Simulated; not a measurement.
# Vibrational spectrum of crystalline Sc

Sc, hexagonal, space group P6₃/mmc (No. 194); a = 3.278 Å and c = 5.080 Å. Frequencies computed with PBEsol from force constants that density-functional perturbation theory gave on 3 × 3 × 2 wavevectors (a plane-wave cutoff of 420 eV and 15 × 15 × 8 k-points), at the computed lattice constants.

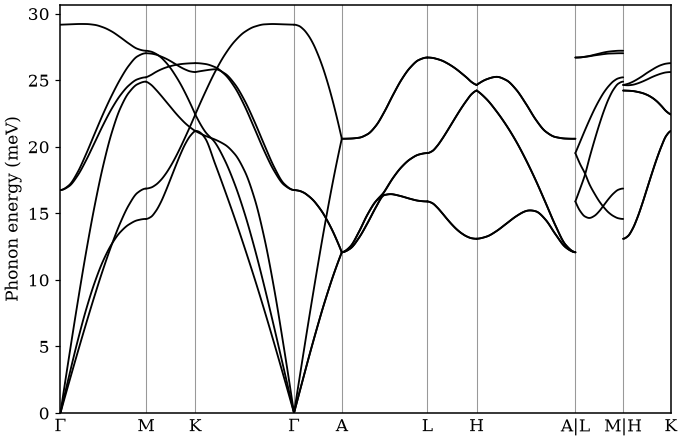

The primitive cell holds two atoms, which makes six branches: three acoustic ones and three optical ones. The highest frequency on these lines is 29.2 meV, at Γ. The zero-point energy comes to 30.1 meV per atom.

| point | frequencies (meV) |
| --- | --- |
| Γ | 0.0 (3×), 16.8 (2×), 29.2 |
| M | 14.6, 16.9, 24.9, 25.2, 27.0, 27.2 |
| K | 21.2 (2×), 22.4 (2×), 25.6, 26.3 |
| A | 12.1 (4×), 20.6 (2×) |
| L | 15.9 (2×), 19.5 (2×), 26.7 (2×) |
| H | 13.1 (2×), 24.2 (2×), 24.6 (2×) |

Run time: 60 s on 8 threads of Arm Neoverse V1, shared host (DFPT phonons, PBEsol, Sc, 2 atoms, k-mesh 15×15×8, cutoff 420 eV, q-mesh 3×3×2).
